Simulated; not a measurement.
**FeS2 (Pnnm): how ε∞ follows the gap**

The empty bands of FeS2 (Pnnm) are shifted up rigidly by Δ, and ε∞ along x is computed for each shift. x, y and z are the Cartesian axes of the input cell.

Cell: a, b, c = 4.440, 5.390, 3.370 Å (primitive vectors), 6 atoms.

Method: PBE, independent particles, k-mesh 8×6×10 with interpolation inside its cells, Gaussian parameter 0.1 eV.

Launch of the response step: `dft run input.yaml --threads 4 --pin off --max-ram 8192MiB --backend cpu --events-out ev --progress --plain --runs-dir out`. The series took 15.9 min in all, on 4 threads of AMD EPYC (Zen 3), with other jobs on the host.

```
Δ (eV)  ε∞ along x
  0.00      22.284
  0.40           ?
  0.80      17.543
  1.20      15.989
  1.60      14.738
  2.00      13.704
```

With one effective transition at E₀ and fixed dipole strength, ε∞ − 1 = A/(E₀ + Δ), so 1/(ε∞ − 1) is linear in Δ.

Working, on the rows shown:

| x = Δ (eV) | y = 1/(ε∞ − 1) |
| --- | --- |
| 0 | 0.0469836 |
| 0.8 | 0.0604485 |
| 1.2 | 0.0667156 |
| 1.6 | 0.0727908 |
| 2 | 0.0787154 |

Means: x̄ = 1.12, ȳ = 0.065131. Σ(x − x̄)(y − ȳ) = 0.03758, Σ(x − x̄)² = 2.368. Slope = 0.03758 / 2.368 = 0.01587; intercept = ȳ − slope · x̄ = 0.047356. Turned back into ε∞ along x, the line misses the rows shown by at most 0.17.

Q: What does the fit predict for the withheld row, and how well does it do?

A: At x = 0.4 the line gives y = 0.053704, that is 19.621. The run gave 19.548, so the interpolation is off by 0.073, 0.8 % of the range in the table.

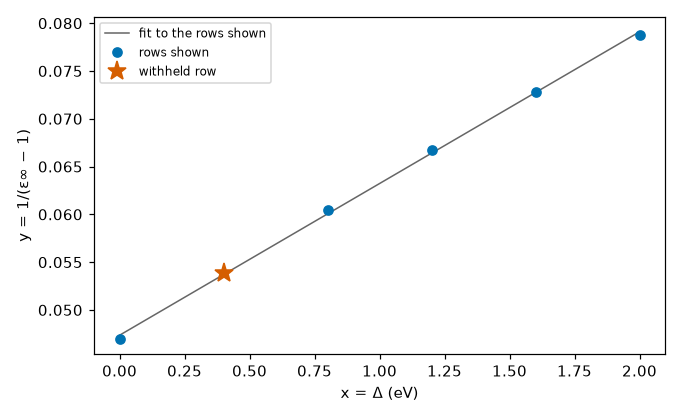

Refitted with all rows, the slope is 0.01583 and the intercept 0.047436. These give E₀ = intercept/slope = 3.0 eV, far above the least direct gap of 1.17 eV: most of the screening comes from transitions well over the edge. Over the first step ε∞ falls by 31 % per eV. The cell comes from an older database entry, whose edges can be off by a per cent or so. Excitons are left out and so are local fields; PBE gaps are as a rule too small.

[Logs are printed without paths, hosts, clocks, repeated set-up lines and the standing remarks that a program may print on its own settings, such as how far it seeks lower states.]
